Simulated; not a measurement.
# MnBr₂: density of states by spin

MnBr₂ (space group P3̄m1, No. 164), with a = 3.820 Å and c = 6.190 Å. Calculated with the LDA functional (a plane-wave cutoff of 420 eV and 12 × 12 × 6 k-points). Moments: Mn 4.4 μB, on a single atom of the cell. Other orders can lie lower. The curves are smoothed (Gaussian, σ = 0.1 eV).

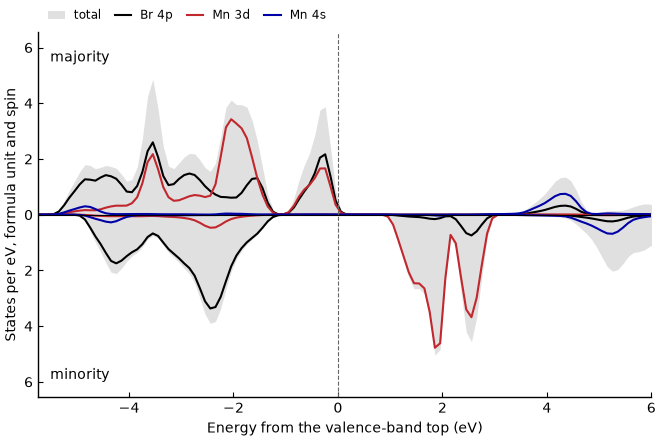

Filled majority states outnumber filled minority ones by 5.00 per formula unit: that is the net spin moment in μB. The gap is 1.1 eV wide, both spins counted. Averaged over filled and empty states, the Mn 3d states of the two spins are centred at −2.2 and 1.6 eV, an exchange splitting of 3.8 eV.

LDA as a rule gives too small a gap.

Run time: 24 s on 2 threads of Arm Neoverse V2, shared host (SCF, fields at the nuclei and DOS, LDA, spin-polarised, MnBr2, 3 atoms, k-mesh 12×12×6, cutoff 420 eV, dense mesh 12×12×6).
